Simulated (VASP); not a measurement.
# CSO: band edges, masses and strain, part 2 of 11

Wanted: where the band edges of CSO lie, how heavy the carriers are and how strain moves the gap. The start is a computed cell from the Materials Project.

VASP 6.6.1, plane waves and PAW; the level of theory is named at each step.

So far: Set-up; Relaxation of the atoms.

## Step 3: Bands on a dense mesh

Level of this step: PBEsol; plane waves and PAW (C, S, O) (VASP).

A dense even mesh and a path are solved together, since either alone can miss a band edge.

INCAR

```
SYSTEM = CSO
PREC = Accurate
ENCUT = 520
EDIFF = 1E-06
NELM = 100
ISMEAR = 0
SIGMA = 0.02
LREAL = .FALSE.
ALGO = Normal
GGA = PS
NBANDS = 21
LORBIT = 11
LWAVE = .FALSE.
LCHARG = .FALSE.
KPAR = 4
ISIF = 2
```

POSCAR

```
CSO
1.0
    2.6007160000     -3.6278610000      0.0000000000
    2.6007160000      3.6278610000      0.0000000000
   -0.9309900000      0.0000000000      4.1416230000
C S O
1 1 1
Direct
    0.5803402995      0.5803402995      0.2484106748
    0.3135718326      0.3135718326      0.9962053842
    0.7818988679      0.7818988679      0.4386629410
```

KPOINTS

```
Automatic mesh
0
Gamma
10 10 10
0 0 0
```

KPOINTS_OPT

```
Line mode
24
Line-mode
Reciprocal
  0.00000000   0.00000000   0.00000000 GAMMA
  0.37847676   0.37847676  -0.54599140 Y

  0.37847676   0.37847676  -0.54599140 Y
  0.43642187   0.43642187  -0.47724065 F

  0.43642187   0.43642187  -0.47724065 F
  0.32053166   0.32053166   0.38525784 H

  0.32053166   0.32053166   0.38525784 H
  0.00000000   0.00000000   0.50000000 Z

  0.00000000   0.00000000   0.50000000 Z
  0.50000000  -0.50000000   0.50000000 I

  0.50000000  -0.50000000   0.50000000 I
  0.56357813  -0.43642187   0.47724065 F1

  0.67946834  -0.32053166  -0.38525784 H1
  0.62152324  -0.37847676  -0.45400860 Y1

  0.62152324  -0.37847676  -0.45400860 Y1
  0.50000000  -0.50000000   0.00000000 X

  0.50000000  -0.50000000   0.00000000 X
  0.00000000   0.00000000   0.00000000 GAMMA

  0.00000000   0.00000000   0.00000000 GAMMA
  0.50000000   0.00000000  -0.50000000 N

  0.50000000   0.00000000   0.00000000 M
  0.00000000   0.00000000   0.00000000 GAMMA
```

PAW data sets: C, S and O (PBE family, release 64).

The run is started by

```sh
$ mpirun -np 4 vasp_std
```

Log:

```text
[banner, memory and clock lines left out]
running    4 mpi-ranks, on    1 nodes
 distrk:  each k-point on    1 cores,    4 groups
 distr:  one band on    1 cores,    1 groups

 POSCAR found type information on POSCAR C S O
 POSCAR found :  3 types and       3 ions
 [... a notice as in an earlier step ...]

 LDA part: xc-table for (Slater+PW92), standard interpolation
 POSCAR, INCAR and KPOINTS ok, starting setup
 FFT: planning ... GRIDC
 FFT: planning ... GRID_SOFT
 FFT: planning ... GRID
 WAVECAR not read
 entering main loop
       N       E                     dE             d eps       ncg     rms          rms(c)
DAV:   1     0.724989716700E+02    0.72499E+02   -0.66169E+03 11844   0.631E+02
DAV:   2    -0.161421577191E+02   -0.88641E+02   -0.83340E+02 15475   0.154E+02
DAV:   3    -0.217311642278E+02   -0.55890E+01   -0.55318E+01 14667   0.386E+01
DAV:   4    -0.217825125369E+02   -0.51348E-01   -0.51329E-01 14912   0.438E+00
DAV:   5    -0.217831787110E+02   -0.66617E-03   -0.66616E-03 15076   0.487E-01    0.162E+01
DAV:   6    -0.207507440494E+02    0.10324E+01   -0.16751E+00 13785   0.111E+01    0.824E+00
DAV:   7    -0.205981038241E+02    0.15264E+00   -0.23537E-01 14052   0.468E+00    0.517E+00
DAV:   8    -0.205735721314E+02    0.24532E-01   -0.14572E-01 14505   0.193E+00    0.933E-01
DAV:   9    -0.205710813353E+02    0.24908E-02   -0.69570E-03 14608   0.633E-01    0.432E-01
DAV:  10    -0.205711687605E+02   -0.87425E-04   -0.31686E-03 14372   0.293E-01    0.143E-01
DAV:  11    -0.205711347279E+02    0.34033E-04   -0.17329E-04 13874   0.782E-02    0.317E-02
DAV:  12    -0.205711962969E+02   -0.61569E-04   -0.34841E-05 13723   0.339E-02    0.117E-02
DAV:  13    -0.205712050411E+02   -0.87443E-05   -0.73260E-06 14944   0.141E-02    0.720E-03
DAV:  14    -0.205712055836E+02   -0.54246E-06   -0.33315E-07 11843   0.396E-03
   1 F= -.20571206E+02 E0= -.20571206E+02  d E =-.103618E-48
 Start KPOINTS_OPT (optional k-point list driver)
k-point batch [1-264\264]
       N       E                     dE             ncg
DAV:   1    -0.162343105593E+05   -0.12502E+06    11088
DAV:   2    -0.381120978601E+05   -0.21878E+05    14583
DAV:   3    -0.395246127092E+05   -0.14125E+04    13777
DAV:   4    -0.395373844518E+05   -0.12772E+02    13697
DAV:   5    -0.395375545806E+05   -0.17013E+00    14046
DAV:   6    -0.395375579263E+05   -0.33456E-02    14239
DAV:   7    -0.395375580056E+05   -0.79361E-04    14007
DAV:   8    -0.395375580074E+05   -0.17435E-05     8989
DAV:   9    -0.395375580077E+05   -0.27420E-06     9154
```

Run time: 50 s. Hardware: 4 MPI ranks of Intel Xeon 6975P-C (Granite Rapids), shared host; peak memory 2.8 GiB; 3.3 min of CPU time.

Parts of OUTCAR (step 3):

```text
The static configuration has the point symmetry C_1h.

 Found    282 irreducible k-points:

   k-points           NKPTS =    282   k-points in BZ     NKDIM =    282   number of bands    NBANDS=     21

   NELECT =      16.0000    total number of electrons

 E-fermi :  -2.6073

 k-point     1 :       0.0000    0.0000    0.0000
  band No.  band energies     occupation
    ...
      4      -6.9971      2.00000
      5      -6.9263      2.00000
      6      -6.7419      2.00000
      7      -2.9751      2.00000
      8      -2.8605      2.00000
      9       2.1549      0.00000
     10       2.2040      0.00000
     11       2.8025      0.00000
     12       5.7132      0.00000
     13       8.4509      0.00000
    ...

 k-point     2 :       0.1000    0.0000    0.0000
  band No.  band energies     occupation
    ...
      4      -7.0134      2.00000
      5      -6.9392      2.00000
      6      -6.7872      2.00000
      7      -2.9681      2.00000
      8      -2.8868      2.00000
      9       2.1638      0.00000
     10       2.2330      0.00000
     11       2.9767      0.00000
     12       5.7252      0.00000
     13       8.3374      0.00000
    ...

  Total        0.0219601     -0.1104431     -0.0617137      0.0000000      0.0000000     -0.0256825
  in kB        0.4501943     -2.2641487     -1.2651677      0.0000000      0.0000000     -0.5265072
  external PRESSURE =      -1.0263740 kB  Pullay stress =       0.0000000 kB

 POSITION                                       TOTAL-FORCE (eV/Angst)
 -----------------------------------------------------------------------------------
      2.78733      0.00000      1.02882        -0.000828      0.000000      0.000585
      0.70357      0.00000      4.12591         0.003788      0.000000      0.001462
      3.65860      0.00000      1.81678        -0.002959      0.000000     -0.002047
 -----------------------------------------------------------------------------------
    total drift:                               -0.000481     -0.000000     -0.000548

  FREE ENERGIE OF THE ION-ELECTRON SYSTEM (eV)
  ---------------------------------------------------
  free  energy   TOTEN  =       -20.5712055836 eV

  energy  without entropy=      -20.5712055836  energy(sigma->0) =      -20.57120558

[... 6 parts as in an earlier step ...]

[... 7 further parts left out ...]
```

This step gave:

| Property | Result |
| --- | --- |
| SCF cycles | 14 |
| bands | 21 |
| irreducible k-points | 282 |
| Fermi energy | -2.607 eV |
| pressure | -0.1026 GPa |
| least gap on mesh and path | 4.902 eV |
| least direct gap on mesh and path | 4.980 eV |
| conduction bottom at k | 0.08228, 0.08228, -0.1187 |
| least direct gap at k | 0.06582, 0.06582, -0.09496 |

The electronic bands at the labelled points (eV, zero at the valence-band top; v1 is the highest filled band, c1 the lowest empty one):

| point | v4 | v3 | v2 | v1 | c1 | c2 | c3 | c4 |
| --- | --- | --- | --- | --- | --- | --- | --- | --- |
| Γ | -4.12 | -3.93 | -0.17 | -0.05 | 4.96 | 5.01 | 5.61 | 8.52 |
| Y | -4.40 | -4.18 | -0.32 | -0.28 | 5.33 | 5.48 | 7.41 | 9.18 |
| F | -4.41 | -4.36 | -0.44 | -0.43 | 5.58 | 5.72 | 7.77 | 9.16 |
| H | -4.39 | -4.04 | -0.19 | -0.12 | 5.13 | 5.25 | 7.20 | 9.22 |
| Z | -4.23 | -4.17 | -0.48 | 0.00 | 5.23 | 5.66 | 7.94 | 8.53 |
| I | -4.42 | -4.35 | -0.50 | -0.45 | 5.62 | 5.79 | 7.84 | 9.12 |
| F1 | -4.41 | -4.36 | -0.44 | -0.43 | 5.58 | 5.72 | 7.77 | 9.16 |
| jump to H1 | -4.39 | -4.04 | -0.19 | -0.12 | 5.13 | 5.25 | 7.20 | 9.22 |
| Y1 | -4.40 | -4.18 | -0.32 | -0.28 | 5.33 | 5.48 | 7.41 | 9.18 |
| X | -4.16 | -3.97 | -0.20 | -0.17 | 4.94 | 5.23 | 7.10 | 9.15 |
| Γ | -4.12 | -3.93 | -0.17 | -0.05 | 4.96 | 5.01 | 5.61 | 8.52 |
| N | -4.27 | -4.04 | -0.15 | -0.05 | 5.02 | 5.29 | 7.18 | 8.63 |
| jump to M | -4.28 | -4.15 | -0.39 | 0.00 | 5.14 | 5.48 | 7.96 | 8.64 |
| Γ | -4.12 | -3.93 | -0.17 | -0.05 | 4.96 | 5.01 | 5.61 | 8.52 |

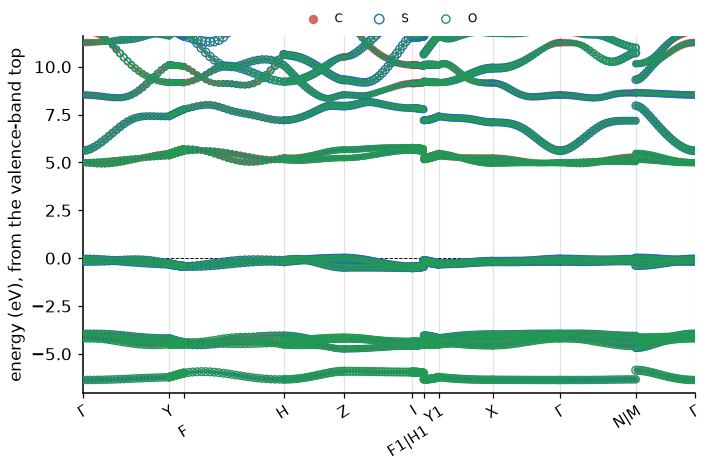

Electronic bands along the path; dots are coloured as in the legend, and their area grows with the weight.

On this path the gap is indirect, 4.90 eV, with the valence top at M and the conduction bottom between Γ and Y. The least direct gap is 4.98 eV.

## Step 4: Effective masses

Masses follow from the curvature at each edge; two step lengths test the parabola and the numerical noise.

INCAR

```
SYSTEM = CSO
PREC = Accurate
ENCUT = 520
EDIFF = 1E-08
NELM = 100
ISMEAR = 0
SIGMA = 0.02
LREAL = .FALSE.
ALGO = Normal
GGA = PS
NBANDS = 14
LORBIT = 11
LWAVE = .FALSE.
LCHARG = .FALSE.
KPAR = 4
```

POSCAR is that of step 3.

KPOINTS

```
Automatic mesh
0
Gamma
8 8 8
0 0 0
```

KPOINTS_OPT

```
points round the band edges
26
Reciprocal
  0.5000000000   0.0000000000   0.0000000000 1
  0.0822775600   0.0822775600  -0.1186937800 1
  0.4966886655  -0.0033113345   0.0011853733 1
  0.5033113345   0.0033113345  -0.0011853733 1
  0.5046191361  -0.0046191361   0.0000000000 1
  0.4953808639   0.0046191361  -0.0000000000 1
  0.5000000000   0.0000000000  -0.0052732782 1
  0.5000000000   0.0000000000   0.0052732782 1
  0.4875824958  -0.0124175042   0.0044451498 1
  0.5124175042   0.0124175042  -0.0044451498 1
  0.5173217603  -0.0173217603   0.0000000000 1
  0.4826782397   0.0173217603  -0.0000000000 1
  0.5000000000   0.0000000000  -0.0197747932 1
  0.5000000000   0.0000000000   0.0197747932 1
  0.0789662255   0.0789662255  -0.1175084067 1
  0.0855888945   0.0855888945  -0.1198791533 1
  0.0868966961   0.0776584239  -0.1186937800 1
  0.0776584239   0.0868966961  -0.1186937800 1
  0.0822775600   0.0822775600  -0.1239670582 1
  0.0822775600   0.0822775600  -0.1134205018 1
  0.0698600558   0.0698600558  -0.1142486302 1
  0.0946950642   0.0946950642  -0.1231389298 1
  0.0995993203   0.0649557997  -0.1186937800 1
  0.0649557997   0.0995993203  -0.1186937800 1
  0.0822775600   0.0822775600  -0.1384685732 1
  0.0822775600   0.0822775600  -0.0989189868 1
```

The run is started by

```sh
$ mpirun -np 4 vasp_std
```

Log:

```text
[... set-up lines as in an earlier step ...]
 entering main loop
       N       E                     dE             d eps       ncg     rms          rms(c)
DAV:   1     0.863175416301E+02    0.86318E+02   -0.70731E+03  4200   0.949E+02
DAV:   2    -0.142839916563E+02   -0.10060E+03   -0.94498E+02  5958   0.204E+02
DAV:   3    -0.216980370182E+02   -0.74140E+01   -0.73654E+01  5094   0.614E+01
DAV:   4    -0.217816749858E+02   -0.83638E-01   -0.83609E-01  5064   0.781E+00
DAV:   5    -0.217831484587E+02   -0.14735E-02   -0.14734E-02  5214   0.986E-01    0.162E+01
DAV:   6    -0.207471173870E+02    0.10360E+01   -0.24552E+00  4464   0.167E+01    0.812E+00
DAV:   7    -0.205967246964E+02    0.15039E+00   -0.33373E-01  5076   0.701E+00    0.526E+00
DAV:   8    -0.205758573980E+02    0.20867E-01   -0.20309E-01  4896   0.294E+00    0.833E-01
DAV:   9    -0.205710116602E+02    0.48457E-02   -0.11515E-02  5292   0.111E+00    0.449E-01
DAV:  10    -0.205711686659E+02   -0.15701E-03   -0.50431E-03  4980   0.472E-01    0.154E-01
DAV:  11    -0.205711329567E+02    0.35709E-04   -0.19894E-04  5028   0.128E-01    0.322E-02
DAV:  12    -0.205711935878E+02   -0.60631E-04   -0.40462E-05  4812   0.524E-02    0.102E-02
DAV:  13    -0.205712045177E+02   -0.10930E-04   -0.96607E-06  5166   0.219E-02    0.406E-03
DAV:  14    -0.205712048393E+02   -0.32152E-06   -0.25104E-07  5172   0.496E-03    0.209E-03
DAV:  15    -0.205712049566E+02   -0.11731E-06   -0.21281E-07  5040   0.393E-03    0.117E-03
DAV:  16    -0.205712049653E+02   -0.87178E-08   -0.11728E-08  4004   0.982E-04
   1 F= -.20571205E+02 E0= -.20571205E+02  d E =-.702625E-21
 Start KPOINTS_OPT (optional k-point list driver)
k-point batch [1-26\26]
       N       E                     dE             ncg
DAV:   1     0.183360303218E+04   -0.68099E+04      728
DAV:   2    -0.766750752936E+03   -0.26004E+04     1026
DAV:   3    -0.963288123903E+03   -0.19654E+03      872
DAV:   4    -0.965540873120E+03   -0.22527E+01      848
DAV:   5    -0.965578200510E+03   -0.37327E-01      920
DAV:   6    -0.965579137619E+03   -0.93711E-03      854
DAV:   7    -0.965579165606E+03   -0.27986E-04      926
DAV:   8    -0.965579166518E+03   -0.91212E-06      866
DAV:   9    -0.965579166548E+03   -0.30512E-07      834
DAV:  10    -0.965579166549E+03   -0.66484E-09      508
```

It took 16 s on 4 MPI ranks; peak memory 1.5 GiB; 64 s of CPU time.

OUTCAR, selected parts (step 4):

```text
The static configuration has the point symmetry C_1h.

 Found    150 irreducible k-points:

   NELECT =      16.0000    total number of electrons

 E-fermi :  -2.6848

 k-point     1 :       0.0000    0.0000    0.0000
  band No.  band energies     occupation
    ...
      4      -6.9970      2.00000
      5      -6.9262      2.00000
      6      -6.7418      2.00000
      7      -2.9751      2.00000
      8      -2.8604      2.00000
      9       2.1550      0.00000
     10       2.2041      0.00000
     11       2.8029      0.00000
     12       5.7133      0.00000
     13       8.4509      0.00000
    ...

 k-point     2 :       0.1250    0.0000    0.0000
  band No.  band energies     occupation
    ...
      4      -7.0237      2.00000
      5      -6.9462      2.00000
      6      -6.8098      2.00000
      7      -2.9678      2.00000
      8      -2.8969      2.00000
      9       2.1705      0.00000
     10       2.2514      0.00000
     11       3.0678      0.00000
     12       5.7315      0.00000
     13       8.2684      0.00000
    ...

  Total        0.0210856     -0.1127772     -0.0628786      0.0000000      0.0000000     -0.0245769
  in kB        0.4322671     -2.3120005     -1.2890487      0.0000000      0.0000000     -0.5038417
  external PRESSURE =      -1.0562607 kB  Pullay stress =       0.0000000 kB

 POSITION                                       TOTAL-FORCE (eV/Angst)
 -----------------------------------------------------------------------------------
      2.78733      0.00000      1.02882        -0.000956      0.000000      0.000455
      0.70357      0.00000      4.12591         0.003463      0.000000      0.001153
      3.65860      0.00000      1.81678        -0.002507      0.000000     -0.001608
 -----------------------------------------------------------------------------------
    total drift:                               -0.000185     -0.000000     -0.000217

  FREE ENERGIE OF THE ION-ELECTRON SYSTEM (eV)
  ---------------------------------------------------
  free  energy   TOTEN  =       -20.5712049653 eV

  energy  without entropy=      -20.5712049653  energy(sigma->0) =      -20.57120497

[... 9 parts as in an earlier step ...]

[... 5 further parts left out ...]
```

This step gave:

```yaml
scf_cycles: 16
bands: 14
irreducible_k_points: 150
fermi_energy: -2.685 eV
pressure: -0.1056 GPa
least_direct_gap_at_k: 0.06986, 0.06986, -0.1142
```

Central differences; holes have negative curvature. Effective masses along the Cartesian axes:

| edge | band from the gap | direction | step (Å⁻¹) | mass (electron masses) |
| --- | --- | --- | --- | --- |
| VBM | -1 | x | 0.008 | -4.106 |
| VBM | -1 | y | 0.008 | -5.396 |
| VBM | -1 | z | 0.008 | -31.26 |
| VBM | -1 | x | 0.03 | -4.168 |
| VBM | -1 | y | 0.03 | -5.509 |
| VBM | -1 | z | 0.03 | -27.4 |
| CBM | 1 | x | 0.008 | 1.776 |
| CBM | 1 | y | 0.008 | 11.54 |
| CBM | 1 | z | 0.008 | 1.091 |
| CBM | 1 | x | 0.03 | 1.743 |
| CBM | 1 | y | 0.03 | 10.39 |
| CBM | 1 | z | 0.03 | 1.13 |

The run ends at a pressure of -0.11 GPa, with forces up to 0.0036 eV/Å.

[end of part 2 of 11]

[Lines on the potential files, build, host, timing and source positions are cut from VASP's logs without a mark.]

[Logs are printed without paths, hosts, clocks, repeated set-up lines and the standing remarks that a program may print on its own settings, such as how far it seeks lower states.]

[Hosts, paths, dates, database ids (printed as entryN), source tags and the programs' standing remarks are cut or masked in the printed files.]

[In band tables of VASP the shares of atoms and orbitals are scaled to a sum of 1 inside the atoms' spheres.]
